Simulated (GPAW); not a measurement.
## ZnS2 (Pa-3): changed settings of a GW run in GPAW

What do changed inputs do to GW on ZnS2 (Pa-3)?

Method: LDA and many-body steps on it, plane waves, in GPAW 26.7.0.

## 1. Set-up

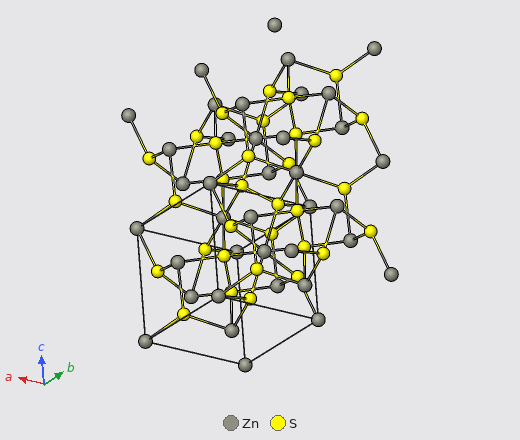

The starting structure, seen from a free direction (zinc grey, sulfur yellow). 1×2×2 cells are drawn. Bonds to atoms that aren't drawn are left out. Some periodic images of atoms are drawn too.

As a file:

```cif
data_structure
_symmetry_space_group_name_H-M 'Pa-3'
_symmetry_Int_Tables_number 205
_cell_length_a 5.9454
_cell_length_b 5.9454
_cell_length_c 5.9454
_cell_angle_alpha 90.000
_cell_angle_beta 90.000
_cell_angle_gamma 90.000
_cell_volume 210.16
loop_
_atom_site_label
_atom_site_type_symbol
_atom_site_symmetry_multiplicity
_atom_site_Wyckoff_symbol
_atom_site_fract_x
_atom_site_fract_y
_atom_site_fract_z
_atom_site_occupancy
Zn1 Zn 4 a 0.50000 0.50000 0.00000 1
S1 S 8 c 0.10025 0.89975 0.39975 1
```

The cell and positions are those that the Materials Project relaxed with its own functionals (PBE, PBE+U or r2SCAN), kept fixed.

## 2. Base

This step: GPAW 26.7.0; G0W0 on LDA, plane waves, PAW.

Now the one-shot GW correction: screening in the RPA, then the self-energy of the levels asked for.

run.py reads:

```python
import json
import numpy as np
from gpaw.mpi import world
from gpaw.response.g0w0 import G0W0

gw = G0W0('full.gpw',
    filename='gw',
    kpts=[0],
    bands=(46, 50),
    ecut=39,
    nbands=116,
    integrate_gamma='WS',
    ppa=True)
gw.calculate()
res = {mode: {k: v for k, v in r.items() if k != 'sigma_eskwn'}
       for mode, r in gw.all_results.items()}

if world.rank == 0:
    with open('result.json', 'w') as f:
        json.dump(res, f, default=lambda x: x.tolist())
```

Started as:

```console
$ mpirun -n 8 gpaw python run.py
```

Numbers of over 12 decimals in the logs are rounded to 6 here.

Log:

```text
Using integrator: PointIntegrator
FrequencyGridDescriptor(from 0.000+0.000j to 0.000+27.211j eV, 2 points)
Nonperiodic BCs:  [False False False]
Using integrator: PointIntegrator
FrequencyGridDescriptor(from 0.000+0.000j to 0.000+27.211j eV, 2 points)
Nonperiodic BCs:  [False False False]
  ___  _ _ _
 |   || | | |
 | | || | | |
 |__ ||_____|
 |___|

BZ k-points: Symmetries present (total): 6

  [... matrices ...]
8 k-points: 2 x 2 x 2 Monkhorst-Pack grid + [1/4,1/4,1/4]
4 k-points in the irreducible part of the Brillouin zone
       k-points in crystal coordinates                weights
   0:     0.00000000    0.00000000    0.00000000          1/8
   1:     0.50000000    0.00000000    0.00000000          3/8
   2:     0.50000000    0.50000000    0.00000000          3/8
   3:     0.50000000    0.50000000    0.50000000          1/8

Distributing spins, k-points and bands (1 x 1 x 4) over 8 processes
Number of blocks: 1

Quasi particle states:
k-points (IBZ indices): [0]
Band range: (46, 50)
  [... matrices ...]
Computational parameters:
Plane wave cut-off: 39 eV
Number of bands: 116
Coulomb cutoff: None
Broadening: 0.1 eV

fxc modes: GW
Kernel: RPA
Using Godby-Needs plasmon-pole approximation:
  Fitting energy: i*E0, E0 = 1.000 Hartree
Summing all q:

Calculating screened Coulomb potential
No Coulomb truncation
FrequencyGridDescriptor(from 0.000+0.000j to 0.000+27.211j eV, 2 points)
Removing empty qpoint cache files...

Calculating chi0 body with:
    Ground state adapter containing:
    Number of spins: 1
    Number of kpoints: 8
    Number of irreducible kpoints: 4
    Number of completely occupied states: 48
    Number of partially occupied states: 48
    Occupied states memory: 31.402587890625 M / cpu

    Linear response parametrization:
    q_c: [0.0, 0.0, 0.0]
    Number of frequency points: 2
    Planewave cutoff: 39.0
    Number of bands: 116
    Number of planewaves: 123
    Broadening (eta): 1e-06
    comm.size: 8
    kncomm.size: 8
    blockcomm.size: 1

    Memory estimate of potentially large arrays:
        chi0_wGG: 0.461700 M / cpu
Integrating chi0 body.

Symmetries of q_c:
    Direct symmetries (Uq -> q): 6
    Indirect symmetries (TUq -> q): 0
In total 6 allowed symmetries.

  [... matrices ...]
4 groups of equivalent kpoints. 50.0% reduction.

Integral kind: response function
Integrating chi0 head and wings.

Symmetries of q_c:
    Direct symmetries (Uq -> q): 6
    Indirect symmetries (TUq -> q): 0
In total 6 allowed symmetries.

  [... matrices ...]
4 groups of equivalent kpoints. 50.0% reduction.

Integral kind: response function wings

Calculating chi0 body with:
    Ground state adapter containing:
    Number of spins: 1
    Number of kpoints: 8
    Number of irreducible kpoints: 4
    Number of completely occupied states: 48
    Number of partially occupied states: 48
    Occupied states memory: 31.402587890625 M / cpu

    Linear response parametrization:
[... the further q-points ...]

Results:
f:      Occupation numbers
eps:     KS-eigenvalues [eV]
vxc:     KS vxc [eV]
exx:     Exact exchange [eV]
sigma:   Self-energies [eV]
dsigma:  Self-energy derivatives
Z:       Renormalization factors
qp:      QP-energies [eV]

k-point 0 (0): (0.000, 0.000, 0.000)                GW
band       f     eps     vxc     exx   sigma  dsigma       Z      qp
                                                                   GW
  46   1.000   6.141 -19.078 -21.696   2.863  -0.261   0.793   6.336
  47   1.000   6.141 -19.078 -21.696   2.863  -0.261   0.793   6.336
  48   0.000   7.781 -13.874  -8.747  -3.306  -0.255   0.797   9.232
  49   0.000   8.284 -16.207 -10.854  -3.137  -0.242   0.805  10.069
```

Wall time 21 s (8 MPI ranks of Arm Neoverse V1, shared host); peak memory 3 GiB; 2.8 min of CPU time.

Numbers from this step:

```
G0W0 gap on the points computed              : 2.896 eV
least direct G0W0 gap on the computed points : 2.896 eV
Z at the valence top                         : 0.7932
Z at the conduction bottom                   : 0.7971
starting gap on the mesh                     : 1.640 eV
k of the valence top                         : 0, 0, 0
k of the conduction bottom                   : 0, 0, 0
```

The gap on the mesh goes from 1.64 eV to 2.90 eV, a correction of +1.26 eV.

## 3. Point outside the list

Edit run.py of step 2 so:

```diff
@@ -7,6 +7,6 @@
     filename='gw',
-    kpts=[0],
+    kpts=[9],
     bands=(46, 50),
-    ecut=39,
-    nbands=116,
+    ecut=52,
+    nbands=178,
     integrate_gamma='WS',
```

Started as:

```console
$ mpirun -n 8 gpaw python run.py
```

Log:

```text
Using integrator: PointIntegrator
FrequencyGridDescriptor(from 0.000+0.000j to 0.000+27.211j eV, 2 points)
Nonperiodic BCs:  [False False False]
Using integrator: PointIntegrator
FrequencyGridDescriptor(from 0.000+0.000j to 0.000+27.211j eV, 2 points)
Nonperiodic BCs:  [False False False]
  ___  _ _ _
 |   || | | |
 | | || | | |
 |__ ||_____|
 |___|

--- the script ended with ---
IndexError: index 9 is out of bounds for axis 0 with size 4
```

Wall time 12 s (8 MPI ranks); peak memory 1.3 GiB.

The run stopped with an error after 12 s.

The program's words: IndexError: index 9 is out of bounds for axis 0 with size 4

The fault put into this input: point outside the list.

## 4. Side by side

Times are wall times on 8 MPI ranks of Arm Neoverse V1, shared host, good to a factor of about two.

```csv
run,mesh,bands,screening cutoff (eV),DFT gap (eV),gap on the mesh (eV),direct (eV),time
base,2×2×2,116,39,1.640,2.896,2.896,21 s
```

## 5. What came out

```yaml
base: 2.896 eV
known_limits: not at the basis limit; coarse k mesh
```

Bands and cutoff are finite, so the gap is not at the basis limit. The miss can reach some tenths of an eV and take either sign; the mesh is an error of its own. These stock PAW sets were not made for GW. In the G0W0 run levels were corrected at 1 k point alone, so a gap called «on the mesh» is the least over those, and an edge elsewhere would be missed. A denser mesh or path gives a starting gap of 1.26 eV: the GW mesh misses a band edge, so its gaps are not the fundamental one. The 2×2×2 mesh is coarse for this cell, which bears on the long-range parts of exchange and screening. Mesh or cutoff lie under what a gap needs, so these runs test behaviour and cost; their gaps are not to be quoted.

[Paths, hosts, dates, memory and timing lines, banners, echoed tables and standing remarks are left out of the program output.]

[Logs are printed without paths, hosts, clocks, repeated set-up lines and the standing remarks that a program may print on its own settings, such as how far it seeks lower states.]

[Runs of the session that timed out or met a known fault of the program may be left out.]

[Hosts, paths, dates, database ids (printed as entryN), source tags and the programs' standing remarks are cut or masked in the printed files.]
